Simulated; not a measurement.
## Run report: C$_{2}$H$_{2}$FSi (charge +1), geometry relaxation

- system: C$_{2}$H$_{2}$FSi, charge +1
- method: RKS PBE0-D4/def2-TZVP

Figures and captions count atoms from 1; the log counts them from 0 in places.

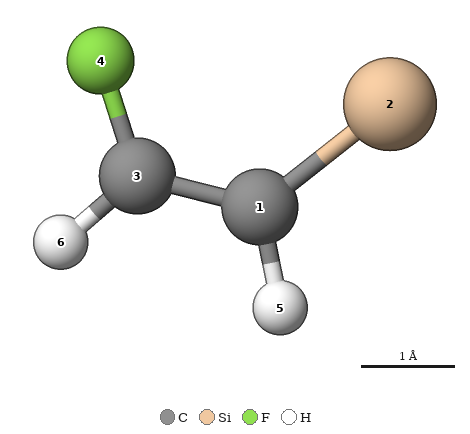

The starting structure (ball-and-stick view, seen on its broad side; atoms are numbered from 1 in the order of the input). Bond lengths as drawn: C–C 1.37 Å, C–F 1.31 Å, C–H 1.11 Å and C–Si 1.81 Å.

The input
```yaml
crystal:
  periodic: [false, false, false]
  atoms:
    - {symbol: C, position_ang: [-0.369532, 0.306434, -0.440958]}
    - {symbol: Si, position_ang: [-1.915949, -0.476756, -0.973282]}
    - {symbol: C, position_ang: [0.546908, -0.163285, 0.468273]}
    - {symbol: F, position_ang: [0.375244, -1.306437, 1.081132]}
    - {symbol: H, position_ang: [-0.118247, 1.288312, -0.898333]}
    - {symbol: H, position_ang: [1.481575, 0.351732, 0.763168]}
basis:
  gaussian: {orbitals: def2-TZVP}
total_charge: 1
hamiltonian: {xc: pbe0, dispersion: d4}
relax: {f_tol: 0.005, max_steps: 200}
```

Hardware: 2 threads of Arm Neoverse V2, 23 GiB of memory available, shared host.

Launch command:
```bash
dft run in.yaml --threads 2 --pin off --events-out ev --progress --plain --max-ram 4352MiB
```

Log
```
Functional definition: PBE0
  name "PBE0"
  cite "Adamo & Barone, J. Chem. Phys. 110, 6158 (1999) doi:10.1063/1.478522"
  cite "Perdew, Burke & Ernzerhof, Phys. Rev. Lett. 77, 3865 (1996) doi:10.1103/PhysRevLett.77.3865"
  parent pbe
  parameter a = 0.25
  parameter kappa = 0.804
  parameter beta = 0.06672455060314922
  exchange = (1 - a)*pbe_x(kappa = kappa, mu = beta*pi^2/3) + a*exact_x
  correlation = pbe_c(beta = beta)
872 factors; their error is unknown
mean field evaluation 1: about -12671.6097 eV, gradient 7.7e1 eV
mean field evaluation 2: about -12557.7610 eV, gradient 1.8e2 eV
mean field evaluation 4: about -12683.1748 eV, gradient 2.2e1 eV
mean field evaluation 8: about -12684.3567 eV, gradient 2.1e-1 eV
mean field evaluation 16: about -12684.3983 eV, gradient 3.0e-4 eV
mean field -12684.39832378 eV, -466.1430406048 hartree, gradient 1.8e-5 eV, S^2 0.000000; 0 other end points of the search recorded, 0 dependent functions left out
the calculation of the forces begins
reference -12684.39834913 eV, -466.1430415365 hartree; 18, 18 occupied and 124, 124 virtual orbitals, 872 factors
relax step   1: F+E_penalty+E_count = -12684.48475130 eV  Δ(F+E_penalty+E_count) = +0.000e0 eV  max|allowed force component| = 5.428e-1 eV/Å  Δτ_max = 0.0000 Å  (30 SCF iters, accepted)
these checks for a lower state are left out or cut short: starts, cluster_reference, orbital_swaps, neighbouring_geometries, increment
872 factors; their error is unknown
mean field -12684.43204904 eV, -466.1442799855 hartree, gradient 9.4e-6 eV, S^2 0.000000; 0 other end points of the search recorded, 0 dependent functions left out
the calculation of the forces begins
reference -12684.43207431 eV, -466.1442809139 hartree; 18, 18 occupied and 124, 124 virtual orbitals, 872 factors
relax step   2: F+E_penalty+E_count = -12684.51896182 eV  Δ(F+E_penalty+E_count) = -3.421e-2 eV  max|allowed force component| = 2.332e-1 eV/Å  Δτ_max = 0.0302 Å  (34 SCF iters, accepted)
these checks for a lower state are left out or cut short: starts, cluster_reference, orbital_swaps, neighbouring_geometries, increment
872 factors; their error is unknown
mean field evaluation 32: about -12684.4362 eV, gradient 8.8e-6 eV
mean field -12684.43622393 eV, -466.1444334099 hartree, gradient 8.9e-6 eV, S^2 0.000000; 0 other end points of the search recorded, 0 dependent functions left out
the calculation of the forces begins
reference -12684.43624917 eV, -466.1444343374 hartree; 18, 18 occupied and 124, 124 virtual orbitals, 872 factors
relax step   3: F+E_penalty+E_count = -12684.52341459 eV  Δ(F+E_penalty+E_count) = -4.453e-3 eV  max|allowed force component| = 5.846e-2 eV/Å  Δτ_max = 0.0220 Å  (34 SCF iters, accepted)
these checks for a lower state are left out or cut short: starts, cluster_reference, orbital_swaps, neighbouring_geometries, increment
872 factors; their error is unknown
mean field -12684.43669764 eV, -466.1444508181 hartree, gradient 8.6e-6 eV, S^2 0.000000; 0 other end points of the search recorded, 0 dependent functions left out
the calculation of the forces begins
reference -12684.43672289 eV, -466.1444517462 hartree; 18, 18 occupied and 124, 124 virtual orbitals, 872 factors
relax step   4: F+E_penalty+E_count = -12684.52395754 eV  Δ(F+E_penalty+E_count) = -5.429e-4 eV  max|allowed force component| = 5.282e-2 eV/Å  Δτ_max = 0.0090 Å  (34 SCF iters, accepted)
these checks for a lower state are left out or cut short: starts, cluster_reference, orbital_swaps, neighbouring_geometries, increment
872 factors; their error is unknown
mean field -12684.43681341 eV, -466.1444550726 hartree, gradient 1.9e-5 eV, S^2 0.000000; 0 other end points of the search recorded, 0 dependent functions left out
the calculation of the forces begins
reference -12684.43683876 eV, -466.1444560044 hartree; 18, 18 occupied and 124, 124 virtual orbitals, 872 factors
relax step   5: F+E_penalty+E_count = -12684.52442078 eV  Δ(F+E_penalty+E_count) = -4.632e-4 eV  max|allowed force component| = 1.209e-1 eV/Å  Δτ_max = 0.0512 Å  (32 SCF iters, accepted)
these checks for a lower state are left out or cut short: starts, cluster_reference, orbital_swaps, neighbouring_geometries, increment
872 factors; their error is unknown
mean field -12684.43766750 eV, -466.1444864600 hartree, gradient 8.5e-6 eV, S^2 0.000000; 0 other end points of the search recorded, 0 dependent functions left out
the calculation of the forces begins
reference -12684.43769285 eV, -466.1444873916 hartree; 18, 18 occupied and 124, 124 virtual orbitals, 872 factors
relax step   6: F+E_penalty+E_count = -12684.52521227 eV  Δ(F+E_penalty+E_count) = -7.915e-4 eV  max|allowed force component| = 3.539e-2 eV/Å  Δτ_max = 0.0083 Å  (34 SCF iters, accepted)
these checks for a lower state are left out or cut short: starts, cluster_reference, orbital_swaps, neighbouring_geometries, increment
872 factors; their error is unknown
mean field -12684.43773299 eV, -466.1444888665 hartree, gradient 8.5e-6 eV, S^2 0.000000; 0 other end points of the search recorded, 0 dependent functions left out
the calculation of the forces begins
reference -12684.43775833 eV, -466.1444897978 hartree; 18, 18 occupied and 124, 124 virtual orbitals, 872 factors
relax step   7: F+E_penalty+E_count = -12684.52525508 eV  Δ(F+E_penalty+E_count) = -4.281e-5 eV  max|allowed force component| = 6.996e-3 eV/Å  Δτ_max = 0.0038 Å  (34 SCF iters, accepted)
these checks for a lower state are left out or cut short: starts, cluster_reference, orbital_swaps, neighbouring_geometries, increment
872 factors; their error is unknown
mean field evaluation 64: about -12684.4376 eV, gradient 3.7e-1 eV
mean field -12684.43773250 eV, -466.1444888486 hartree, gradient 8.5e-6 eV, S^2 0.000000; 0 other end points of the search recorded, 0 dependent functions left out
the calculation of the forces begins
reference -12684.43775784 eV, -466.1444897799 hartree; 18, 18 occupied and 124, 124 virtual orbitals, 872 factors
relax step   8: F+E_penalty+E_count = -12684.52525592 eV  Δ(F+E_penalty+E_count) = -8.399e-7 eV  max|allowed force component| = 2.782e-3 eV/Å  Δτ_max = 0.0003 Å  (35 SCF iters, accepted)
```

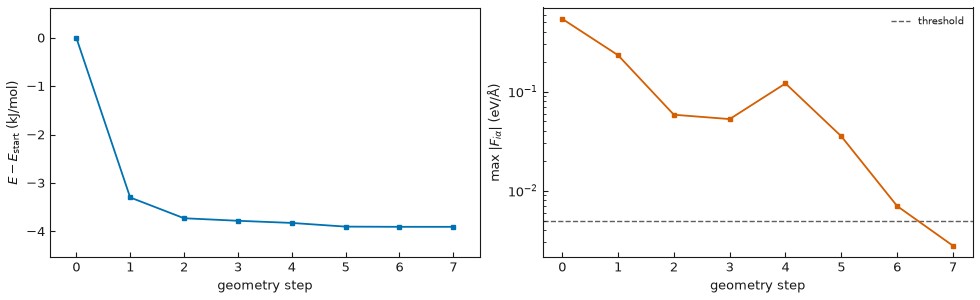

Progress of the relaxation, step by step (the first geometry is step 0 here and step 1 in the log).

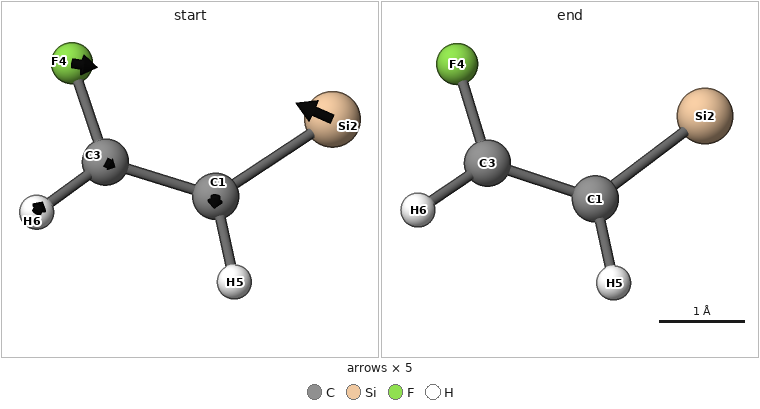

Before (left) and after (right) the relaxation, at one scale (ball-and-stick view, seen at a tilt). The black arrows give the displacements, magnified 5 times. After 7 geometry steps the energy has fallen by 3.91 kJ/mol. Largest force component: 0.54 eV/Å at the start, 0.0028 eV/Å at the end. Si2 moves most after the best rigid fit: 0.097 Å. By element the largest moves are Si 0.097 Å, F 0.063 Å, C 0.034 Å, H 0.033 Å. Among the contacts that change: C1–C3 1.374 → 1.351 Å, C1–Si2 1.813 → 1.791 Å, C1–H5 1.112 → 1.091 Å, C3–F4 1.308 → 1.303 Å. Among the angles that change: Si2–C1–C3 128.0° → 123.4°, Si2–C1–H5 117.0° → 120.4°. (Atoms are counted from 1 in the order of the input.)

```
872 factors; their error is unknown
mean field -12684.43773250 eV, -466.1444888486 hartree, gradient 8.5e-6 eV, S^2 0.000000; 1 other end points of the search recorded, 0 dependent functions left out
the calculation of the forces begins
reference -12684.43775784 eV, -466.1444897799 hartree; 18, 18 occupied and 124, 124 virtual orbitals, 872 factors
Total energy: -12684.52528126 eV, -466.1477062063 hartree
Atom 0 at    -0.353295     0.334957    -0.448388 Å, force     0.001322    -0.000104     0.001021 eV/Å
Atom 1 at    -1.858788    -0.519840    -0.907771 Å, force    -0.000738    -0.000361    -0.000193 eV/Å
Atom 2 at     0.532392    -0.149641     0.449878 Å, force     0.000022     0.002782    -0.001742 eV/Å
Atom 3 at     0.328059    -1.292754     1.040988 Å, force    -0.000385    -0.002062     0.000927 eV/Å
Atom 4 at    -0.106777     1.298846    -0.897273 Å, force     0.000065    -0.000108    -0.000035 eV/Å
Atom 5 at     1.458409     0.328432     0.762564 Å, force    -0.000286    -0.000146     0.000022 eV/Å
Dipole moment:    -0.317207     0.341669    -0.428732 e Å
```

Trajectory as extended XYZ (Å, eV, eV/Å), 8 frames, from step=1 to step=8
```
6
Properties=species:S:1:pos:R:3:forces:R:3 step=1 energy=-12684.48475
C    -0.3695    0.3064   -0.4410    0.3851  -0.0757   0.3039
Si   -1.9159   -0.4768   -0.9733    0.5428   0.2078   0.2297
C     0.5469   -0.1633    0.4683   -0.3048   0.2114  -0.3377
F     0.3752   -1.3064    1.0811    0.0345   0.4918  -0.2897
H    -0.1182    1.2883   -0.8983   -0.1167  -0.5193   0.2530
H     1.4816    0.3517    0.7632   -0.5409  -0.3159  -0.1592
6
Properties=species:S:1:pos:R:3:forces:R:3 step=2 energy=-12684.51896
C    -0.3619    0.3096   -0.4382    0.0361   0.0203   0.0114
Si   -1.8927   -0.4816   -0.9546    0.2332   0.0730   0.1089
C     0.5408   -0.1578    0.4605   -0.0978   0.0439  -0.0918
F     0.3632   -1.2961    1.0666    0.0117   0.1152  -0.0662
H    -0.1142    1.2799   -0.8902   -0.0408  -0.1566   0.0719
H     1.4648    0.3459    0.7558   -0.1424  -0.0958  -0.0342
6
Properties=species:S:1:pos:R:3:forces:R:3 step=3 energy=-12684.52341
C    -0.3588    0.3148   -0.4389   -0.0125   0.0585  -0.0451
Si   -1.8767   -0.4872   -0.9406    0.0025  -0.0312   0.0218
C     0.5369   -0.1550    0.4568   -0.0026  -0.0090  -0.0043
F     0.3544   -1.2926    1.0581   -0.0091  -0.0262   0.0139
H    -0.1139    1.2795   -0.8901    0.0061   0.0095  -0.0004
H     1.4582    0.3404    0.7547    0.0156  -0.0016   0.0142
6
Properties=species:S:1:pos:R:3:forces:R:3 step=4 energy=-12684.52396
C    -0.3574    0.3180   -0.4412    0.0051   0.0528  -0.0370
Si   -1.8731   -0.4923   -0.9342   -0.0192  -0.0370   0.0104
C     0.5369   -0.1549    0.4543   -0.0121   0.0158   0.0160
F     0.3495   -1.2921    1.0554   -0.0061  -0.0399   0.0095
H    -0.1136    1.2830   -0.8914    0.0107   0.0095  -0.0021
H     1.4577    0.3383    0.7570    0.0217  -0.0013   0.0033
6
Properties=species:S:1:pos:R:3:forces:R:3 step=5 energy=-12684.52442
C    -0.3526    0.3395   -0.4496    0.0224   0.0173   0.0583
Si   -1.8517   -0.5258   -0.9018   -0.0555  -0.0250  -0.0216
C     0.5280   -0.1456    0.4539    0.0893  -0.0009  -0.1209
F     0.3236   -1.2925    1.0362   -0.0382  -0.0327   0.0515
H    -0.1083    1.3024   -0.9009    0.0129   0.0061   0.0092
H     1.4610    0.3220    0.7623   -0.0309   0.0353   0.0235
6
Properties=species:S:1:pos:R:3:forces:R:3 step=6 energy=-12684.52521
C    -0.3533    0.3367   -0.4486    0.0200  -0.0107   0.0020
Si   -1.8576   -0.5220   -0.9052   -0.0022   0.0016  -0.0015
C     0.5328   -0.1499    0.4487   -0.0124   0.0354   0.0055
F     0.3261   -1.2927    1.0395    0.0030  -0.0134   0.0016
H    -0.1064    1.3001   -0.8986   -0.0013  -0.0035   0.0053
H     1.4584    0.3279    0.7642   -0.0071  -0.0094  -0.0128
6
Properties=species:S:1:pos:R:3:forces:R:3 step=7 energy=-12684.52526
C    -0.3533    0.3348   -0.4484    0.0031   0.0011   0.0019
Si   -1.8588   -0.5196   -0.9080   -0.0022  -0.0014  -0.0006
C     0.5325   -0.1497    0.4499   -0.0007   0.0070  -0.0033
F     0.3281   -1.2927    1.0411    0.0000  -0.0051   0.0023
H    -0.1069    1.2988   -0.8972    0.0006  -0.0006   0.0000
H     1.4585    0.3285    0.7625   -0.0010  -0.0010  -0.0003
6
Properties=species:S:1:pos:R:3:forces:R:3 step=8 energy=-12684.52526
C    -0.3533    0.3350   -0.4484    0.0013  -0.0001   0.0010
Si   -1.8588   -0.5198   -0.9078   -0.0007  -0.0004  -0.0002
C     0.5324   -0.1496    0.4499    0.0000   0.0028  -0.0017
F     0.3281   -1.2928    1.0410   -0.0004  -0.0021   0.0009
H    -0.1068    1.2988   -0.8973    0.0001  -0.0001   0.0000
H     1.4584    0.3284    0.7626   -0.0003  -0.0001   0.0000
```

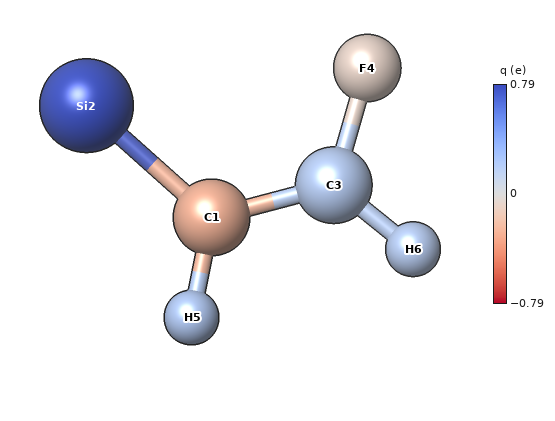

Mulliken charges, as the colour of each atom (ball-and-stick view, seen on its broad side; atoms are numbered from 1 in the order of the input). By element: C −0.28 to +0.20, Si +0.75, F −0.09 and H +0.21 to +0.22 e.

Key numbers

```csv
quantity,value
outcome,converged
total energy,−12684.5253 eV
mean-field energy,−12684.4378 eV
dispersion energy,−0.0875 eV
SCF solution under orbital rotations,stable
largest force (length of the vector) at the end,0.003 eV/Å
wall time,19 s (CPU time 35 s)
peak memory,0.25 GiB
```
